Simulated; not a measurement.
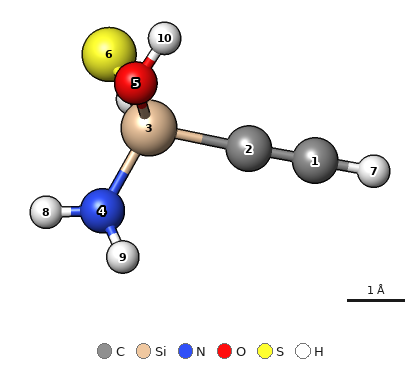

**Figure 1.** The input geometry (ball-and-stick view, seen at a tilt; atoms are numbered from 1 in the order of the input).

**Molecular dynamics, with input and output: C2H5NOSSi**

- system: C2H5NOSSi, SMILES C#C[Si](N)(O)S
- method: RKS revPBE/def2-SVP

The geometry comes from this level: PBE0-D4/def2-TZVP. Figures and captions count atoms from 1; the log counts them from 0 in places.

Output:
```
Functional definition: revPBE
  name "revPBE"
  cite "Zhang & Yang, Phys. Rev. Lett. 80, 890 (1998) doi:10.1103/PhysRevLett.80.890"
  cite "Perdew, Burke & Ernzerhof, Phys. Rev. Lett. 77, 3865 (1996) doi:10.1103/PhysRevLett.77.3865"
  parameter kappa = 1.245
  parameter beta = 0.06672455060314922
  exchange = pbe_x(kappa = kappa, mu = beta*pi^2/3)
  correlation = pbe_c(beta = beta)
1322 factors; their error is unknown
mean field evaluation 1: about -24375.8706 eV, gradient 8.5e1 eV
mean field evaluation 2: about -24339.8238 eV, gradient 1.5e2 eV
mean field evaluation 4: about -24390.7707 eV, gradient 1.1e1 eV
mean field evaluation 8: about -24391.0910 eV, gradient 2.2e-1 eV
mean field evaluation 16: about -24391.0172 eV, gradient 1.4e-3 eV
mean field -24391.01716594 eV, -896.3533480229 hartree, gradient 6.2e-5 eV, S^2 0.000000; 0 other end points of the search recorded, 0 dependent functions left out
the calculation of the forces begins
reference -24391.01721071 eV, -896.3533496683 hartree; 31, 31 occupied and 86, 86 virtual orbitals, 1322 factors
md step     0: t =     0.00 fs  T =   636.4 K  F+E_penalty+E_count = -24391.01716594 eV  E_kin = 0.904820 eV  (29 SCF iters)
these checks for a lower state are left out or cut short: starts, cluster_reference, orbital_swaps, neighbouring_geometries, increment
1322 factors; their error is unknown
mean field -24390.96610190 eV, -896.3514714543 hartree, gradient 1.7e-5 eV, S^2 0.000000; 0 other end points of the search recorded, 0 dependent functions left out
the calculation of the forces begins
reference -24390.96614646 eV, -896.3514730918 hartree; 31, 31 occupied and 86, 86 virtual orbitals, 1322 factors
md step     1: t =     0.50 fs  T =   604.4 K  F+E_penalty+E_count = -24390.96610190 eV  E_kin = 0.859311 eV  (30 SCF iters)
[... from here on the SCF iterations and repeated set-up lines of each step are left out, up to the last step ...]
md step     2: t =     1.00 fs  T =   611.3 K  F+E_penalty+E_count = -24390.90184240 eV  E_kin = 0.869159 eV  (30 SCF iters)
md step     3: t =     1.50 fs  T =   598.8 K  F+E_penalty+E_count = -24390.83574073 eV  E_kin = 0.851463 eV  (30 SCF iters)
md step     4: t =     2.00 fs  T =   547.5 K  F+E_penalty+E_count = -24390.78638387 eV  E_kin = 0.778474 eV  (30 SCF iters)
md step     5: t =     2.50 fs  T =   514.7 K  F+E_penalty+E_count = -24390.75765936 eV  E_kin = 0.731873 eV  (30 SCF iters)
md step     6: t =     3.00 fs  T =   498.1 K  F+E_penalty+E_count = -24390.74640503 eV  E_kin = 0.708199 eV  (30 SCF iters)
md step     7: t =     3.50 fs  T =   531.5 K  F+E_penalty+E_count = -24390.75109988 eV  E_kin = 0.755762 eV  (30 SCF iters)
md step     8: t =     4.00 fs  T =   504.0 K  F+E_penalty+E_count = -24390.76581326 eV  E_kin = 0.716570 eV  (30 SCF iters)
md step     9: t =     4.50 fs  T =   526.9 K  F+E_penalty+E_count = -24390.77845285 eV  E_kin = 0.749217 eV  (31 SCF iters)
md step    10: t =     5.00 fs  T =   531.2 K  F+E_penalty+E_count = -24390.77895530 eV  E_kin = 0.755293 eV  (30 SCF iters)
md step    11: t =     5.50 fs  T =   531.9 K  F+E_penalty+E_count = -24390.77115303 eV  E_kin = 0.756249 eV  (31 SCF iters)
md step    12: t =     6.00 fs  T =   494.0 K  F+E_penalty+E_count = -24390.76089599 eV  E_kin = 0.702349 eV  (31 SCF iters)
md step    13: t =     6.50 fs  T =   526.4 K  F+E_penalty+E_count = -24390.74817053 eV  E_kin = 0.748414 eV  (31 SCF iters)
md step    14: t =     7.00 fs  T =   517.8 K  F+E_penalty+E_count = -24390.72867180 eV  E_kin = 0.736243 eV  (31 SCF iters)
md step    15: t =     7.50 fs  T =   528.1 K  F+E_penalty+E_count = -24390.70025545 eV  E_kin = 0.750862 eV  (31 SCF iters)
md step    16: t =     8.00 fs  T =   523.9 K  F+E_penalty+E_count = -24390.66221365 eV  E_kin = 0.744981 eV  (30 SCF iters)
md step    17: t =     8.50 fs  T =   502.8 K  F+E_penalty+E_count = -24390.61668787 eV  E_kin = 0.714895 eV  (30 SCF iters)
md step    18: t =     9.00 fs  T =   487.9 K  F+E_penalty+E_count = -24390.56659831 eV  E_kin = 0.693707 eV  (31 SCF iters)
md step    19: t =     9.50 fs  T =   465.8 K  F+E_penalty+E_count = -24390.51826416 eV  E_kin = 0.662363 eV  (30 SCF iters)
md step    20: t =    10.00 fs  T =   436.4 K  F+E_penalty+E_count = -24390.48068882 eV  E_kin = 0.620465 eV  (31 SCF iters)
md step    21: t =    10.50 fs  T =   475.5 K  F+E_penalty+E_count = -24390.45689823 eV  E_kin = 0.676062 eV  (30 SCF iters)
md step    22: t =    11.00 fs  T =   466.9 K  F+E_penalty+E_count = -24390.44949354 eV  E_kin = 0.663884 eV  (30 SCF iters)
md step    23: t =    11.50 fs  T =   494.7 K  F+E_penalty+E_count = -24390.45858272 eV  E_kin = 0.703332 eV  (30 SCF iters)
md step    24: t =    12.00 fs  T =   505.5 K  F+E_penalty+E_count = -24390.48345516 eV  E_kin = 0.718794 eV  (30 SCF iters)
md step    25: t =    12.50 fs  T =   539.1 K  F+E_penalty+E_count = -24390.51882934 eV  E_kin = 0.766590 eV  (30 SCF iters)
md step    26: t =    13.00 fs  T =   573.8 K  F+E_penalty+E_count = -24390.56121199 eV  E_kin = 0.815842 eV  (31 SCF iters)
md step    27: t =    13.50 fs  T =   613.5 K  F+E_penalty+E_count = -24390.60849790 eV  E_kin = 0.872284 eV  (31 SCF iters)
md step    28: t =    14.00 fs  T =   672.5 K  F+E_penalty+E_count = -24390.65365439 eV  E_kin = 0.956219 eV  (31 SCF iters)
md step    29: t =    14.50 fs  T =   731.6 K  F+E_penalty+E_count = -24390.68821593 eV  E_kin = 1.040169 eV  (31 SCF iters)
these checks for a lower state are left out or cut short: starts, cluster_reference, orbital_swaps, neighbouring_geometries, increment
1322 factors; their error is unknown
mean field -24390.70841464 eV, -896.3420016219 hartree, gradient 2.0e-5 eV, S^2 0.000000; 0 other end points of the search recorded, 0 dependent functions left out
the calculation of the forces begins
reference -24390.70846023 eV, -896.3420032975 hartree; 31, 31 occupied and 86, 86 virtual orbitals, 1322 factors
1322 factors; their error is unknown
mean field evaluation 256: about -24388.9013 eV, gradient 2.7e1 eV
mean field -24390.70841464 eV, -896.3420016219 hartree, gradient 2.0e-5 eV, S^2 0.000000; 1 other end points of the search recorded, 0 dependent functions left out
the calculation of the forces begins
reference -24390.70846023 eV, -896.3420032975 hartree; 31, 31 occupied and 86, 86 virtual orbitals, 1322 factors
md step    30: t =    15.00 fs  T =   695.7 K  F+E_penalty+E_count = -24390.70841464 eV  E_kin = 0.989234 eV  (31 SCF iters)
```

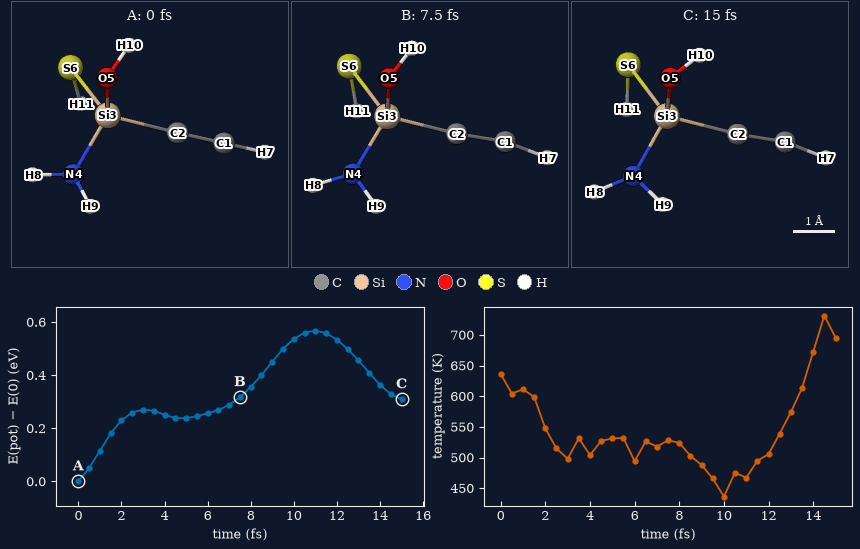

**Figure 2.** Frames of the molecular dynamics (ball-and-stick, seen at a tilt) above the curves, on which the letters mark them. The trajectory kept here has 31 frames over 15 fs. The temperature starts at 636 K, ranges from 436 to 732 K and averages 545 K over the second half. The potential energy ends 0.309 eV above its first value. After an unweighted best fit of the last frame on the first, the root-mean-square displacement is 0.24 Å.

```
Total energy: -24390.70846023 eV, -896.3420032975 hartree
Atom 0 at     2.513948     0.221434    -0.624441 Å, force     0.933627    -0.294236     0.400316 eV/Å
Atom 1 at     1.344142     0.206471    -0.236327 Å, force     0.480618    -0.405184    -0.733370 eV/Å
Atom 2 at    -0.453658     0.146956     0.043165 Å, force    -0.704599     1.264437     0.461435 eV/Å
Atom 3 at    -0.703294    -0.999853     1.303612 Å, force    -0.181555    -0.933065     0.215243 eV/Å
Atom 4 at    -0.770093     1.696674     0.594099 Å, force    -0.531000     0.590425     0.340832 eV/Å
Atom 5 at    -1.735329    -0.097217    -1.680455 Å, force     0.298640    -0.260408     0.258432 eV/Å
Atom 6 at     3.602338     0.115903    -0.754763 Å, force    -0.620455     0.247781    -0.161087 eV/Å
Atom 7 at    -1.446243    -1.704727     1.554501 Å, force     0.975188     1.085385    -0.511463 eV/Å
Atom 8 at     0.219623    -1.174162     1.730870 Å, force    -0.492312    -0.350102     0.237272 eV/Å
Atom 9 at    -0.309767     2.543784     0.428783 Å, force     0.009070    -0.730760    -0.197839 eV/Å
Atom 10 at    -1.337728    -1.397464    -1.681353 Å, force    -0.167222    -0.214272    -0.309771 eV/Å
Dipole moment:     0.360790    -0.296727     0.146329 e Å
```

Trajectory as extended XYZ (Å, eV, eV/Å), 9 of the 31 frames kept, from step=0 to step=30:
```
11
Properties=species:S:1:pos:R:3:forces:R:3 step=0 time_fs=0.0 energy=-24391.01717 temperature=636.4
C     2.5003    0.0865   -0.5666    1.9525  -0.0619  -0.4432
C     1.3251    0.1279   -0.2977   -1.9884   0.0419   0.4547
Si   -0.4603    0.2217    0.0762    0.3310  -0.4083  -0.5167
N    -0.8007   -0.9906    1.2038    0.0057  -0.3907   0.0074
O    -0.8298    1.7221    0.6220   -0.5149   0.7626   0.9156
S    -1.6376   -0.0595   -1.6762   -0.5517   0.3020  -0.4315
H     3.5387    0.0467   -0.8046    0.6294  -0.0231  -0.1430
H    -1.7497   -1.2603    1.4021   -0.6511  -0.1970   0.1585
H    -0.1746   -1.1811    1.9688    0.4195  -0.1417   0.5381
H    -0.5765    2.4676    0.0744    0.1847   0.5564  -0.3942
H    -1.0694   -1.2381   -1.9817    0.1834  -0.4401  -0.1459
11
Properties=species:S:1:pos:R:3:forces:R:3 step=4 time_fs=2.0 energy=-24390.78638 temperature=547.5
C     2.4892    0.1083   -0.5762    3.3129  -0.1019  -0.7554
C     1.3465    0.1382   -0.2913   -5.7060   0.0730   1.2663
Si   -0.4644    0.2122    0.0764    0.7172   0.0404  -1.0585
N    -0.7972   -0.9797    1.2044    0.1749  -0.8837   0.7716
O    -0.8166    1.7116    0.6105   -0.4836   1.5211   0.8195
S    -1.6524   -0.0622   -1.6754   -0.0420  -0.4921  -0.4554
H     3.4945    0.0410   -0.7585    2.5468  -0.0913  -0.5798
H    -1.7098   -1.3383    1.4339   -0.6458  -0.1004  -0.0121
H    -0.1308   -1.1961    1.9383    0.2857  -0.0537   0.2226
H    -0.5710    2.5185    0.1304    0.0659  -0.1222  -0.1094
H    -1.0543   -1.2794   -1.9013   -0.2260   0.2108  -0.1093
11
Properties=species:S:1:pos:R:3:forces:R:3 step=8 time_fs=4.0 energy=-24390.76581 temperature=504.0
C     2.4895    0.1308   -0.5871    4.0734  -0.2078  -0.8182
C     1.3455    0.1462   -0.2797   -4.8485  -0.0585   1.0320
Si   -0.4636    0.2000    0.0746    0.5067   0.6128  -1.3251
N    -0.7919   -0.9720    1.2084   -0.3890  -2.0225   2.0560
O    -0.8038    1.7043    0.6013   -0.4794   1.8075   0.8044
S    -1.6664   -0.0649   -1.6771    0.3574  -1.0678  -0.3448
H     3.5294    0.0295   -0.7420    1.0365   0.0512  -0.3436
H    -1.6884   -1.4263    1.4730    0.5297   0.5730  -0.4694
H    -0.0717   -1.2144    1.9124   -0.2871   0.1680  -0.3896
H    -0.5570    2.5546    0.1893    0.0228  -0.5271  -0.0398
H    -1.0561   -1.3172   -1.8287   -0.5226   0.6712  -0.1621
11
Properties=species:S:1:pos:R:3:forces:R:3 step=11 time_fs=5.5 energy=-24390.77115 temperature=531.9
C     2.4986    0.1453   -0.5969    3.0736  -0.3551  -0.3194
C     1.3335    0.1516   -0.2668   -1.6227  -0.1815   0.1690
Si   -0.4608    0.1915    0.0727    0.0413   0.9966  -1.3245
N    -0.7874   -0.9689    1.2148   -0.6742  -2.5384   2.4324
O    -0.7941    1.7015    0.5971   -0.5072   1.7117   0.8404
S    -1.6772   -0.0665   -1.6784    0.4574  -1.0739  -0.1831
H     3.5890    0.0266   -0.7418   -0.8262   0.2527  -0.0864
H    -1.6709   -1.4814    1.4900    1.0708   0.9773  -0.6741
H    -0.0311   -1.2201    1.8870   -0.5122   0.2093  -0.4984
H    -0.5437    2.5706    0.2292    0.0412  -0.5957  -0.0891
H    -1.0663   -1.3215   -1.7785   -0.5418   0.5970  -0.2666
11
Properties=species:S:1:pos:R:3:forces:R:3 step=15 time_fs=7.5 energy=-24390.70025 temperature=528.1
C     2.5173    0.1627   -0.6115   -0.1732  -0.4352   0.7609
C     1.3139    0.1614   -0.2495    3.0805  -0.2931  -1.1694
Si   -0.4570    0.1797    0.0678   -0.7469   1.3925  -1.0007
N    -0.7816   -0.9705    1.2289    0.0833  -1.7968   1.7224
O    -0.7820    1.7015    0.5940   -0.7411   0.6424   1.0521
S    -1.6897   -0.0699   -1.6805    0.4068  -0.7836   0.0076
H     3.6372    0.0310   -0.7460   -1.6651   0.3600   0.0145
H    -1.6103   -1.5218    1.4967    0.2070   0.5205  -0.4163
H     0.0121   -1.2088    1.8463   -0.3253   0.0546  -0.1795
H    -0.5149    2.5694    0.2832    0.2871   0.1146  -0.4082
H    -1.1037   -1.3211   -1.7207   -0.4132   0.2242  -0.3835
11
Properties=species:S:1:pos:R:3:forces:R:3 step=19 time_fs=9.5 energy=-24390.51826 temperature=465.8
C     2.5328    0.1801   -0.6252   -3.7318  -0.3588   1.7262
C     1.2993    0.1720   -0.2352    6.2225  -0.3262  -2.1513
Si   -0.4537    0.1693    0.0601   -1.4489   1.5183  -0.5158
N    -0.7708   -0.9760    1.2471    1.2948  -0.0782   0.3653
O    -0.7748    1.6997    0.5920   -0.8709   0.1216   0.9996
S    -1.7015   -0.0761   -1.6818    0.3188  -0.4743   0.1185
H     3.6230    0.0460   -0.7502   -0.7051   0.2650  -0.1048
H    -1.5335   -1.5498    1.4991   -1.3830  -0.6627   0.1273
H     0.0537   -1.1817    1.8047    0.1742  -0.2045   0.3392
H    -0.4802    2.5720    0.3389    0.4079   0.3293  -0.4753
H    -1.1583   -1.3301   -1.6797   -0.2785  -0.1295  -0.4289
11
Properties=species:S:1:pos:R:3:forces:R:3 step=22 time_fs=11.0 energy=-24390.44949 temperature=466.9
C     2.5377    0.1916   -0.6297   -5.5867  -0.2326   2.1096
C     1.2984    0.1779   -0.2288    6.8577  -0.3122  -2.4190
Si   -0.4531    0.1613    0.0542   -1.6322   1.5137  -0.1991
N    -0.7564   -0.9825    1.2618    0.9672   0.3022  -0.1384
O    -0.7727    1.6975    0.5902   -0.7353   0.4800   0.7616
S    -1.7102   -0.0817   -1.6823    0.2451  -0.2393   0.1642
H     3.5936    0.0693   -0.7502    0.6143   0.1155  -0.2682
H    -1.4968   -1.5881    1.5108   -1.2579  -0.6829   0.1306
H     0.0901   -1.1664    1.7772    0.4583  -0.3580   0.6088
H    -0.4427    2.5785    0.3728    0.2532  -0.2190  -0.3274
H    -1.2055   -1.3403   -1.6665   -0.1837  -0.3674  -0.4227
11
Properties=species:S:1:pos:R:3:forces:R:3 step=26 time_fs=13.0 energy=-24390.56121 temperature=573.8
C     2.5319    0.2065   -0.6290   -4.6805  -0.2066   1.8257
C     1.3130    0.1891   -0.2282    5.2813  -0.3194  -2.0670
Si   -0.4520    0.1527    0.0482   -1.4143   1.4299   0.1113
N    -0.7311   -0.9900    1.2822   -0.1369  -0.7090   0.2311
O    -0.7716    1.6959    0.5893   -0.4407   1.0677   0.4632
S    -1.7237   -0.0899   -1.6817    0.2903  -0.2456   0.2308
H     3.5798    0.0925   -0.7490    0.9704   0.0909  -0.3306
H    -1.4779   -1.6568    1.5378    0.3675   0.5875  -0.3586
H     0.1548   -1.1646    1.7539    0.0162  -0.3696   0.4334
H    -0.3762    2.5772    0.4031   -0.0695  -1.0060  -0.1561
H    -1.2656   -1.3673   -1.6661   -0.1836  -0.3199  -0.3831
11
Properties=species:S:1:pos:R:3:forces:R:3 step=30 time_fs=15.0 energy=-24390.70842 temperature=695.7
C     2.5139    0.2214   -0.6244    0.9336  -0.2942   0.4003
C     1.3441    0.2065   -0.2363    0.4806  -0.4052  -0.7334
Si   -0.4537    0.1470    0.0432   -0.7046   1.2644   0.4614
N    -0.7033   -0.9999    1.3036   -0.1816  -0.9331   0.2152
O    -0.7701    1.6967    0.5941   -0.5310   0.5904   0.3408
S    -1.7353   -0.0972   -1.6805    0.2986  -0.2604   0.2584
H     3.6023    0.1159   -0.7548   -0.6205   0.2478  -0.1611
H    -1.4462   -1.7047    1.5545    0.9752   1.0854  -0.5115
H     0.2196   -1.1742    1.7309   -0.4923  -0.3501   0.2373
H    -0.3098    2.5438    0.4288    0.0091  -0.7308  -0.1978
H    -1.3377   -1.3975   -1.6814   -0.1672  -0.2143  -0.3098
```

The run was set up as follows.

Input:
```yaml
crystal:
  periodic: [false, false, false]
  atoms:
    - {symbol: C, position_ang: [2.500297, 0.086531, -0.566589]}
    - {symbol: C, position_ang: [1.325064, 0.127891, -0.297690]}
    - {symbol: Si, position_ang: [-0.460274, 0.221664, 0.076242]}
    - {symbol: N, position_ang: [-0.800745, -0.990571, 1.203841]}
    - {symbol: O, position_ang: [-0.829786, 1.722115, 0.621982]}
    - {symbol: S, position_ang: [-1.637625, -0.059495, -1.676210]}
    - {symbol: H, position_ang: [3.538720, 0.046744, -0.804630]}
    - {symbol: H, position_ang: [-1.749730, -1.260300, 1.402112]}
    - {symbol: H, position_ang: [-0.174601, -1.181116, 1.968821]}
    - {symbol: H, position_ang: [-0.576518, 2.467626, 0.074402]}
    - {symbol: H, position_ang: [-1.069402, -1.238092, -1.981681]}
basis:
  gaussian: {orbitals: def2-SVP}
hamiltonian: {xc: {name: revPBE}}
md: {timestep: 0.5 fs, n_steps: 30, ensemble: nvt_langevin, temperature: 700, initial_velocities: maxwell_boltzmann, friction: 0.01, seed: 470}
```

Run as:
```bash
dft run in.yaml --threads 4 --pin off --events-out ev --progress --plain --max-ram 10444MiB
```

Results in brief:

```tsv
quantity	value
outcome	finished
mean temperature over the second half	545 K
trajectory	30 steps, 15 fs
ensemble	nvt_langevin
temperature in the input	700 K
time step	0.5 fs
potential energy (last step)	−24390.7085 eV
SCF solution under orbital rotations (last step)	stable
largest force (length of the vector) (last step)	1.546 eV/Å
dipole moment (last step)	2.35 D
hardware	4 threads of Arm Neoverse V1, 23 GiB of memory available, shared host
wall time	38 s (CPU time 2.4 min)
peak memory	0.16 GiB
```

Remarks:

So short a trajectory is not equilibrated. The logged temperature at the start can lie below the typed one, since it is counted over all degrees of freedom.
